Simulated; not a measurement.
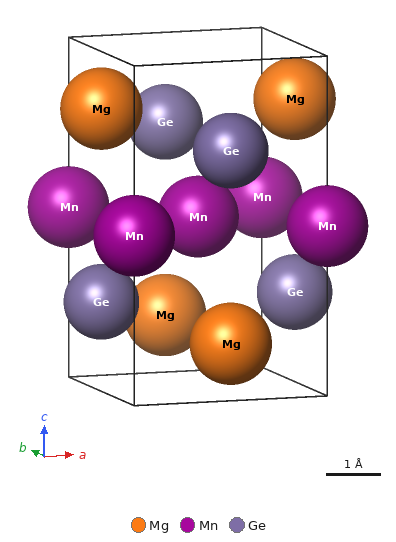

The input geometry (spheres-only view of the cell of the calculation, seen slightly off an axis). An atom can appear more than once, as a periodic image.

## MgMnGe: single-point calculation

- system: MgMnGe (6 atoms in the cell)
- method: DFT, PBEsol, plane waves, PAW, Ueff = 3 eV on Mn d, spin-polarised

The structure derives from an entry of the Crystallography Open Database. Figures and captions count atoms from 1; the log counts them from 0 in places.

The input:
```yaml
crystal:
  lattice:
    - [3.8298814424, 0.0, 0.0]
    - [0.0, 3.8298814424, 0.0]
    - [0.0, 0.0, 6.4488415631]
  atoms:
    - { symbol: Mg, position: [0.5, 0.0, 0.1679172065] }
    - { symbol: Mg, position: [0.0, 0.5, 0.8320827935] }
    - { symbol: Mn, position: [0.0, 0.0, 0.5], spin: 2.23 }
    - { symbol: Mn, position: [0.5, 0.5, 0.5], spin: 2.23 }
    - { symbol: Ge, position: [0.5, 0.0, 0.7364903969] }
    - { symbol: Ge, position: [0.0, 0.5, 0.2635096031] }
basis:
  ecutwfc: "44.1 Ry"
kpoints:
  mp_grid: { grid: [10, 10, 6] }
hamiltonian:
  xc: pbesol
  hubbard: { sites: [{ species: Mn, l: d, u_eff: 3.0 }], double_counting: fll }
scf:
  occupations: { method: gaussian, width: 0.1 }
output:
  forces: true
  eigenvalues: true
  stress: true
magnetization:
  spin_polarized: true
```

Launched with:
```bash
dft run input.yaml --threads 1 --pin off --max-ram 2560MiB --backend cpu --events-out ev --progress --plain --runs-dir out
```

Log:
```
Mg: projections on atomic orbitals take those of the free atom [He] 2s2 2p6 3s2, of charge +0.00 (hamiltonian.pseudopotentials.projection_atoms); the dataset's partial waves leave at most 2.0e-8 of an orbital's norm unspanned inside its sphere
Mn: projections on atomic orbitals take those of the free atom [Ne] 3s2 3p6 3d5 4s2, of charge +0.00 (hamiltonian.pseudopotentials.projection_atoms); the dataset's partial waves leave at most 9.0e-7 of an orbital's norm unspanned inside its sphere
Ge: projections on atomic orbitals take those of the free atom [Ar] 3d10 4s2 4p2, of charge +0.00 (hamiltonian.pseudopotentials.projection_atoms); the dataset's partial waves leave at most 1.2e-6 of an orbital's norm unspanned inside its sphere
Engine: dft, aarch64-unknown-linux-gnu
Pseudopotentials: kind: paw
Pseudopotential: Mg, paw, valence charge 10, recommended cutoff 420 eV (normal), Mg.paw
Pseudopotential: Mn, paw, valence charge 15, recommended cutoff 420 eV (normal), Mn.paw
Pseudopotential: Ge, paw, valence charge 14, recommended cutoff 420 eV (normal), Ge.paw
Functional definition: PBEsol
  exchange = pbesol_x
  correlation = pbesol_c
Crystal: 6 atoms, lattice volume = 94.592 Å³
Basis set: ecut = 600.0110667240353 eV, 3145 PW (Γ), exchange–correlation on 64×64×108 points (8 copies of the dense FFT grid, shifted against one another)
Bands: 50, of which v1, the nominal top of the filled ones, is band 39 counted from 1 (38 counted from 0)
Symmetry: 16 space group operations
Space group: P4/nmm (ITA 129), of the structure as read, at distance tolerance 4.6e-5 Å
Magnetic group: BNS 129.411 (UNI 1071), of the structure as read, at distance tolerance 4.6e-5 Å
k-points: 84 of 600
Non-local potential: Mg, projectors of the file, l = 0: 3, l = 1: 2, l = 2: 1
Non-local potential: Mn, projectors of the file, l = 0: 3, l = 1: 2, l = 2: 3, l = 3: 1
Non-local potential: Ge, projectors of the file, l = 0: 2, l = 1: 2, l = 2: 3, l = 3: 1
PAW form: soft (Blöchl's): semilocal exchange-correlation on the pseudo side does not see the compensation charge
PAW frozen core: Mg, regenerated for the run's functional, and the local potential with it (the file was generated under x = pbe(κ = 0.804, μ = 0.2195149727645171), c = pbe(β = 0.06672455060314922))
PAW frozen core: Mn, regenerated for the run's functional, and the local potential with it (the file was generated under x = pbe(κ = 0.804, μ = 0.2195149727645171), c = pbe(β = 0.06672455060314922))
PAW frozen core: Ge, regenerated for the run's functional, and the local potential with it (the file was generated under x = pbe(κ = 0.804, μ = 0.2195149727645171), c = pbe(β = 0.06672455060314922))
PAW one-centre angular grid: Mg, 110 points (default); XC on 64 Gauss nodes
PAW one-centre angular grid: Mn, 590 points (default); XC on 64 Gauss nodes
PAW one-centre angular grid: Ge, 590 points (default); XC on 64 Gauss nodes
Initial density: superposition of atomic densities (chi_scale 0.1, normalization cell, long waves kept (reshape's long-wave potential 0.04 eV rms))
Starting moments: Σ|m| = 4.46 μB on 2 of 6 sites
Initial wavefunctions: pseudopotential atomic-orbital guess
Functional: x = pbesol(κ = 0.804, μ = 0.12345679012345678), c = pbesol(β = 0.046)
SCF iter   1: F=—  HF=-20069.667141 eV  |F-HF|=—  |Δ(HF+E_count)|=         —  Δρ=9.19e-2 (↑9.19e-2 ↓8.53e-2)  dr2=6.44e1  dr2_m=7.82e-2  M=3.735 μB ∫|m|=4.453 μB  β_m=1.00  ethr=3.10e-3  ⟨swp⟩=6.1  Hψ=27815  notcnv=0  defer=34
preconditioner: auto → Kerker (q_TF=auto, 2.642 Å⁻¹)  [metal: Δε(μ)=0.004 eV  Ē_g=15.375 eV  σ=0.100 eV  W_gap=0.02  n_scr=36 (ndim 8)  ℏωp=25.9 eV  f_vac=0.000  D(μ)=5.86/eV (n_scr^D=50)]
spin=Collinear: Kerker preconditioning applied to the charge; magnetization (m = ρ↑ − ρ↓) channel mixes plain (no charge-response kernel on spin).
SCF iter   2: F=—  HF=-20066.198326 eV  |F-HF|=—  |Δ(HF+E_count)|=    3.47e0  Δρ=4.36e-2 (↑2.70e-2 ↓4.36e-2)  dr2=6.72e0  dr2_m=4.49e-1  M=4.444 μB ∫|m|=5.293 μB  β_m=1.00  ethr=3.10e-3  ⟨swp⟩=3.1  Hψ=18208  notcnv=0  defer=602
SCF iter   3: F=—  HF=-20065.625337 eV  |F-HF|=—  |Δ(HF+E_count)|=   5.73e-1  Δρ=2.05e-2 (↑2.05e-2 ↓1.95e-2)  dr2=5.71e0  dr2_m=1.29e-1  M=4.855 μB ∫|m|=5.760 μB  β_m=1.00  ethr=3.10e-3  ⟨swp⟩=2.1  Hψ=12113  notcnv=0  defer=709
SCF iter   4: F=—  HF=-20064.844320 eV  |F-HF|=—  |Δ(HF+E_count)|=   7.81e-1  Δρ=1.78e-2 (↑1.78e-2 ↓1.48e-2)  dr2=2.85e-1  dr2_m=2.05e-1  M=5.430 μB ∫|m|=6.332 μB  β_m=1.00  ethr=3.10e-3  ⟨swp⟩=3.1  Hψ=15956  notcnv=0  defer=709
SCF iter   5: F=—  HF=-20064.928253 eV  |F-HF|=—  |Δ(HF+E_count)|=   8.39e-2  Δρ=1.44e-2 (↑4.64e-3 ↓1.44e-2)  dr2=3.66e-1  dr2_m=5.02e-2  M=5.820 μB ∫|m|=6.699 μB  β_m=1.00  ethr=3.66e-4  ⟨swp⟩=2.8  Hψ=13368  notcnv=0  defer=637
SCF iter   6: F=—  HF=-20065.026997 eV  |F-HF|=—  |Δ(HF+E_count)|=   9.87e-2  Δρ=6.05e-3 (↑5.29e-3 ↓6.05e-3)  dr2=6.03e-3  dr2_m=2.59e-2  M=6.024 μB ∫|m|=6.907 μB  β_m=1.00  ethr=3.66e-4  ⟨swp⟩=2.0  Hψ=11099  notcnv=0  defer=637
SCF iter   7: F=—  HF=-20065.162534 eV  |F-HF|=—  |Δ(HF+E_count)|=   1.36e-1  Δρ=7.85e-3 (↑7.85e-3 ↓3.23e-3)  dr2=1.97e-2  dr2_m=2.45e-2  M=6.201 μB ∫|m|=7.087 μB  β_m=0.30  ethr=7.73e-6  ⟨swp⟩=2.0  Hψ=16101  notcnv=0  defer=634
Mixer restart at iter 7: flushing history
spin-set hold released at iteration 7 (site moments contracting): the magnetisation degrees of freedom join the quasi-Newton model from the next iteration; the mixer history was flushed
SCF iter   8: F=—  HF=-20065.289442 eV  |F-HF|=—  |Δ(HF+E_count)|=   1.27e-1  Δρ=8.89e-3 (↑8.89e-3 ↓5.79e-3)  dr2=9.56e-3  dr2_m=4.50e-2  M=6.331 μB ∫|m|=7.213 μB  β_m=0.42  ethr=7.73e-6  ⟨swp⟩=2.1  Hψ=15010  notcnv=0  defer=630
SCF iter   9: F=—  HF=-20065.489332 eV  |F-HF|=—  |Δ(HF+E_count)|=   2.00e-1  Δρ=7.17e-3 (↑7.17e-3 ↓6.44e-3)  dr2=1.67e-2  dr2_m=3.91e-2  M=6.728 μB ∫|m|=7.580 μB  β_m=0.80  ethr=7.73e-6  ⟨swp⟩=2.4  Hψ=16120  notcnv=0  defer=630
SCF iter  10: F=—  HF=-20065.522072 eV  |F-HF|=—  |Δ(HF+E_count)|=   3.27e-2  Δρ=1.93e-3 (↑1.93e-3 ↓1.54e-3)  dr2=2.07e-2  dr2_m=2.56e-4  M=6.968 μB ∫|m|=7.810 μB  β_m=0.71  ethr=7.73e-6  ⟨swp⟩=2.2  Hψ=16780  notcnv=0  defer=612
SCF iter  11: F=—  HF=-20065.518728 eV  |F-HF|=—  |Δ(HF+E_count)|=   3.34e-3  Δρ=1.53e-3 (↑1.53e-3 ↓9.11e-4)  dr2=3.83e-3  dr2_m=1.16e-4  M=6.928 μB ∫|m|=7.779 μB  β_m=0.68  ethr=7.73e-6  ⟨swp⟩=2.0  Hψ=15556  notcnv=0  defer=612
SCF iter  12: F=—  HF=-20065.518419 eV  |F-HF|=—  |Δ(HF+E_count)|=   3.10e-4  Δρ=3.74e-4 (↑2.49e-4 ↓3.74e-4)  dr2=5.97e-4  dr2_m=3.20e-5  M=6.936 μB ∫|m|=7.789 μB  β_m=0.69  ethr=4.91e-6  ⟨swp⟩=2.0  Hψ=13982  notcnv=0  defer=612
SCF iter  13: F=—  HF=-20065.518257 eV  |F-HF|=—  |Δ(HF+E_count)|=   1.62e-4  Δρ=2.09e-4 (↑1.40e-4 ↓2.09e-4)  dr2=1.48e-4  dr2_m=4.14e-6  M=6.931 μB ∫|m|=7.786 μB  β_m=0.71  ethr=7.65e-7  ⟨swp⟩=2.0  Hψ=11456  notcnv=0  defer=612
SCF iter  14: F=—  HF=-20065.518226 eV  |F-HF|=—  |Δ(HF+E_count)|=   3.05e-5  Δρ=6.11e-5 (↑5.43e-5 ↓6.11e-5)  dr2=2.82e-5  dr2_m=3.06e-7  M=6.927 μB ∫|m|=7.783 μB  β_m=0.86  ethr=1.90e-7  ⟨swp⟩=2.1  Hψ=10376  notcnv=0  defer=612
SCF iter  15: F=—  HF=-20065.518225 eV  |F-HF|=—  |Δ(HF+E_count)|=   1.12e-6  Δρ=2.38e-5 (↑2.38e-5 ↓2.18e-5)  dr2=3.11e-6  dr2_m=1.05e-8  M=6.927 μB ∫|m|=7.783 μB  β_m=0.87  ethr=3.62e-8  ⟨swp⟩=2.0  Hψ=8769  notcnv=0  defer=612
SCF iter  16: F=—  HF=-20065.518225 eV  |F-HF|=—  |Δ(HF+E_count)|=   3.69e-7  Δρ=1.01e-5 (↑5.68e-6 ↓1.01e-5)  dr2=2.55e-7  dr2_m=8.16e-9  M=6.927 μB ∫|m|=7.783 μB  β_m=0.94  ethr=3.99e-9  ⟨swp⟩=2.0  Hψ=9451  notcnv=0  defer=612
SCF iter  17: F=-20065.518225 eV  HF=-20065.518225 eV  |F-HF|=3.60e-9  |Δ(HF+E_count)|=   1.96e-8  Δρ=9.87e-7 (↑9.66e-7 ↓9.87e-7)  dr2=7.47e-9  dr2_m=2.73e-11  M=6.927 μB ∫|m|=7.783 μB  ethr=1.28e-10  ⟨swp⟩=10.7  Hψ=35334  notcnv=0
SCF 1 converged in 17 iterations: F = -20065.518225 eV  dr2 = 7.47e-9
  greatest PAW one-centre occupation: 1.003 electrons in one spin orbital (limit 2), on the Mn atom at site 3 (counted from 0), in its partial waves of l = 1
```

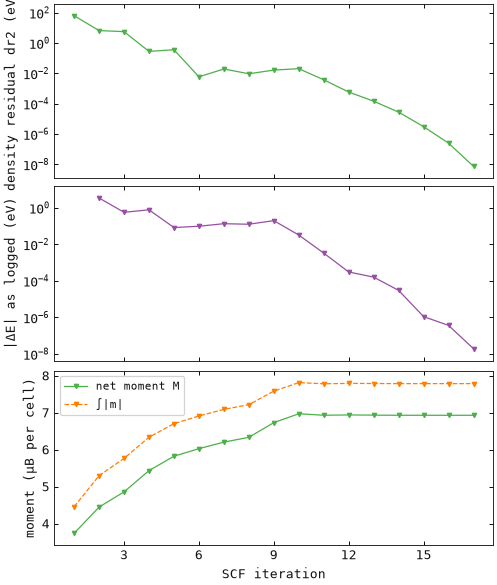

Convergence of the self-consistent field: density residual dr2, size of the energy change and magnetic moment against the SCF iteration. The residual comes down, with one marked jump up, by a factor of about 3, at step 7. The net moment goes from 3.7 to 6.9 μB per cell.

```
WARN: an SCF from antiferromagnetic starting moments (0.00, 0.00, -3.53, 3.53, 0.00, 0.00 Bohr magnetons, atom by atom) was not made, by what the run has read of turns of its moments that order reads lower: the deck asks for what bars it, or types moments that do (magnetization.spin_polarized, in the input reference, names some of the keys), or the run goes by scf.lower_state_search: light, the default, which as a rule tries one only behind a close that has lost an order of both signs, or on which an open d or half-filled 4f shell of a PAW file has lost a moment that was set nearer to Hund's than to what is left; or, under a Hubbard U, one that names an f shell that the input leaves bare beside given moments, or a larger moment for a shell of low spin that is given one. standard, with a start from the atoms, tries one behind each close (in a relaxation, ahead of its steps or at their end). To set out from that order, type those moments (crystal.atoms[].spin; where shells were raised to Hund's moment, beside crystal.symmetry.detect: false) under scf.lower_state_search: light. The bands of the close that named these starting moments, or of the one ahead of a search that led to it (under cold or Methfessel-Paxton smearing those of the Gaussian ahead of it) read a cost of -316.11 meV for the turn to them, carried on from a small turn (-316.11 by the pairs of d shells alone)
SCF converged after 17 iterations
Magnetization: 6.9268 μB (42.4634 up, 35.5366 down)
Absolute magnetization: 7.7939 μB (∫|ρ↑−ρ↓|, with the PAW one-centre terms)
Spin contamination: 0.4697 ħ² per cell (⟨S²⟩ above its minimum at these occupations)
Per-site moments (μB) at R_I (Å): [(-0.017445401319558934, 1.1456825774966901), (-0.017445401319558837, 1.1456825774966901), (3.383467303376229, 1.009816069434563), (3.383467303376229, 1.009816069434563), (-0.09827374512768285, 1.009816069434563), (-0.09827374512768283, 1.009816069434563)]
Free energy (F): -20065.518225 eV
Harris-Foulkes:  -20065.518225 eV  (|F-HF|=3.60e-9)
Internal energy: -20065.505768 eV  (E = F + TS)
E sigma→0 (E₀):  -20065.511996 eV
Entropy (-TS):   -0.012456 eV (-2.076 meV/atom)
Fermi energy:    11.956941 eV
--- Per-component energies (eV) ---
  E_band       = -1354.324327
  E_kinetic    = 994.084043
  E_local      = -12477.837433  (includes V_loc(G=0)·N_el)
  E_nonlocal   = 1531.548403
  E_hartree    = 5197.809744
  E_xc         = -437.904047
  E_vxc        = -500.446736  (∫ρ·V_xc dr)
  E_hubbard    = 3.120673  (on-site DFT+U / exact-exchange correction)
  E_vhub       = -11.172874  (the Hubbard potential's part of the band-sum identity)
  E_paw        = -7068.605256  (= ΣΔE_a)
  E_vpaw       = -1286.122881  (= ΣTr[D̂ρ^β])
  E_aug_tail   = 0.000130  (compensation charges beyond the density's cutoff)
  E_ewald      = -7810.014922
  E_core_change = 2.292898  (= ΣΔE_core)
  E_smearing   = -0.012456  (= −TS)
  E_closure    = 0.000000  (closes the sum)
  Σ components = -20065.518225   (vs F -20065.518225, Δ=0.00e0)
--- Forces (eV/Å), atoms counted from 1 ---
  atom   1  Mg     0.00000000     0.00000000    -0.55501993
  atom   2  Mg     0.00000000     0.00000000     0.55501993
  atom   3  Mn     0.00000000     0.00000000    -0.00000000
  atom   4  Mn     0.00000000     0.00000000     0.00000000
  atom   5  Ge     0.00000000     0.00000000     1.30642085
  atom   6  Ge     0.00000000     0.00000000    -1.30642085
  max |Σ_I F_I| component: 0.00e0 eV/Å
--- Stress (GPa, compression-positive) ---
       14.066212       0.000000       0.000000
        0.000000      14.066212       0.000000
        0.000000       0.000000       9.281585
  P = ⅓ Tr σ = 12.4713 GPa (124.713 kbar)
--- Band table (eV; the first three rows and the last of 168) ---
  k-point 0 ↑: bands = ["-68.6273", "-68.5931", "-63.4398", "-63.4393", "-37.7628", "-37.7273", "-37.4710", "-37.4710", "-37.3180", "-37.3180", "-30.3916", "-30.3916", "-30.3884", "-30.3884", "-30.3708", "-30.3662", "-12.1226", "-12.1166", "-12.1112", "-12.1112", "-12.1108", "-12.1108", "-12.1016", "-12.1010", "-12.0993", "-12.0958", "0.6068", "2.5435", "5.4560", "6.0798", "6.9147", "6.9147", "7.0760", "8.2459", "8.3001", "8.6569", "8.6569", "9.4085", "10.4269", "10.8052", "10.8052", "12.8260", "14.4843", "14.7009", "14.7009", "15.3014", "15.5198", "16.2381", "16.7399", "16.7399"]
  k-point 1 ↑: bands = ["-68.6272", "-68.5931", "-63.4398", "-63.4393", "-37.7628", "-37.7273", "-37.4710", "-37.4710", "-37.3180", "-37.3180", "-30.3916", "-30.3916", "-30.3883", "-30.3883", "-30.3708", "-30.3663", "-12.1225", "-12.1167", "-12.1116", "-12.1116", "-12.1104", "-12.1104", "-12.1015", "-12.1010", "-12.0992", "-12.0959", "0.6774", "2.3700", "5.5029", "6.1392", "6.9062", "6.9062", "7.0760", "8.2530", "8.5002", "8.6605", "8.6605", "9.4085", "10.4269", "10.8857", "10.8857", "12.2562", "14.2803", "14.2803", "14.9102", "15.1496", "15.4127", "16.3364", "17.3373", "17.3373"]
  k-point 2 ↑: bands = ["-68.6272", "-68.5931", "-63.4398", "-63.4393", "-37.7628", "-37.7273", "-37.4710", "-37.4710", "-37.3180", "-37.3180", "-30.3917", "-30.3917", "-30.3883", "-30.3883", "-30.3708", "-30.3663", "-12.1223", "-12.1169", "-12.1120", "-12.1120", "-12.1099", "-12.1099", "-12.1014", "-12.1011", "-12.0990", "-12.0961", "0.8630", "2.0043", "5.5592", "6.2531", "6.8895", "6.8895", "7.0762", "8.2673", "8.6673", "8.6673", "9.0934", "9.4085", "10.4269", "11.0740", "11.0740", "11.2216", "13.6603", "13.6603", "14.9131", "15.1468", "15.4807", "16.4676", "18.2220", "18.5228"]
  k-point 83 ↓: bands = ["-64.8687", "-64.8687", "-63.4449", "-63.4449", "-33.9381", "-33.9381", "-33.9062", "-33.9062", "-33.6892", "-33.6892", "-30.4009", "-30.4009", "-30.3968", "-30.3968", "-30.3757", "-30.3757", "-12.1370", "-12.1370", "-12.1345", "-12.1345", "-12.1297", "-12.1297", "-12.1251", "-12.1251", "-12.1132", "-12.1132", "3.5358", "3.5358", "7.3699", "7.3699", "8.2805", "8.2805", "9.0934", "9.0934", "11.0770", "11.0770", "12.2143", "12.2143", "14.1005", "14.1005", "14.3700", "14.3700", "15.8949", "15.8949", "15.9273", "15.9273", "16.0142", "16.0142", "18.3050", "18.3050"]
Occupation matrices written to [file]
```

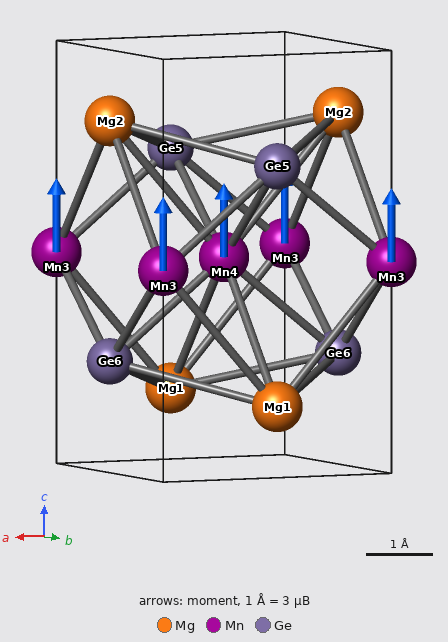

Magnetic moments of the sites as blue arrows (ball-and-stick view of the cell of the calculation, seen at an oblique angle; atoms are numbered from 1 in the order of the input); small moments hardly show. The run is collinear, so the axis drawn is arbitrary. Site moments: Mn3, Mn4 (3.38 μB); Ge5, Ge6 (−0.10 μB). They are counted near the atoms and needn't add up to the moment of the cell.

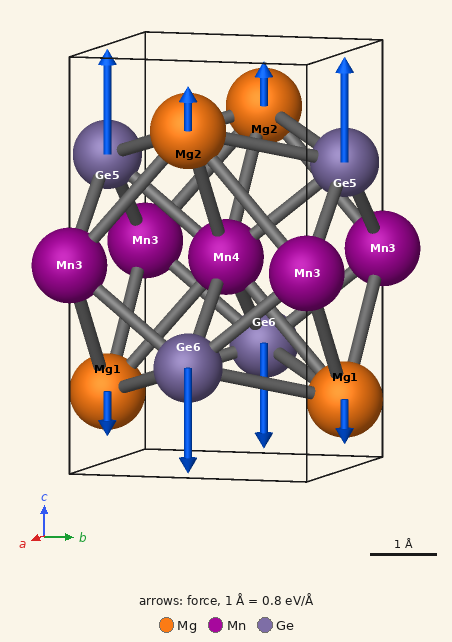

Forces on the atoms as blue arrows (ball-and-stick view of the cell of the calculation, seen slightly off an axis; atoms are numbered from 1 in the order of the input). The largest act on Ge5, Ge6 (1.31 eV/Å); Mg1, Mg2 (0.56 eV/Å). The geometry is not a stationary point of this energy.

Summary:

- outcome: converged
- space group (tolerance 0.01 Å): P4/nmm (129)
- electrons treated: 78
- free energy: −20065.5182 eV
- Fermi energy: 11.957 eV
- gap on the k-point mesh: none (metallic)
- net moment of the cell: 6.93 μB
- integrated absolute moment: 7.79 μB
- pressure: 12.47 GPa
- largest force (length of the vector): 1.306 eV/Å
- hardware: 1 thread of Arm Neoverse V2, 24 GiB of memory available, shared host
- wall time: 2.4 min
- peak memory: 1.4 GiB

Settings chosen away from the usual ones: basis.ecutwfc set to 44.1 Ry (from 420); hamiltonian.hubbard set to {"sites": [{"species": "Mn", "l": "d", "u_eff": 3.0}], "double_counting": "fll"}. The electronic state found may not be the lowest one. The program warns: another magnetic order may lie lower. The cell is under a pressure of 12.5 GPa at this level, so it is not at its equilibrium volume.
